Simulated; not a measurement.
# Phonons of Al

Aluminum (Al, space group Fm3̄m, No. 225); a = 3.978 Å. Frequencies computed with LDA by linear response on a 4 × 4 × 4 mesh of wavevectors (a plane-wave cutoff of 599 eV and 20 × 20 × 20 k-points), at the computed lattice constants. The density of states is smoothed a little.

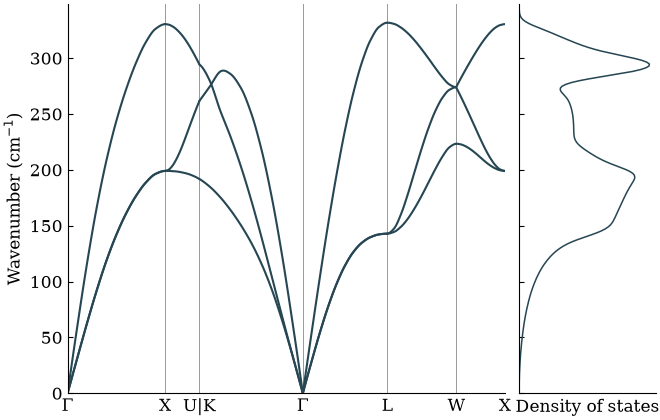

The highest frequency on these lines is 332 cm⁻¹, at L. Half of the modes lie below 204 cm⁻¹. The zero-point energy comes to 39.8 meV per atom.

```
point  frequencies (cm⁻¹)
    Γ            0.0 (3×)
    X       199 (2×), 330
 U, K       192, 262, 294
    L       143 (2×), 332
    W       223, 274 (2×)
```

Run time: 41 s on 4 threads of Arm Neoverse V2, shared host (DFPT phonons, LDA, Al, 1 atom, k-mesh 20×20×20, cutoff 598.7 eV, q-mesh 4×4×4).
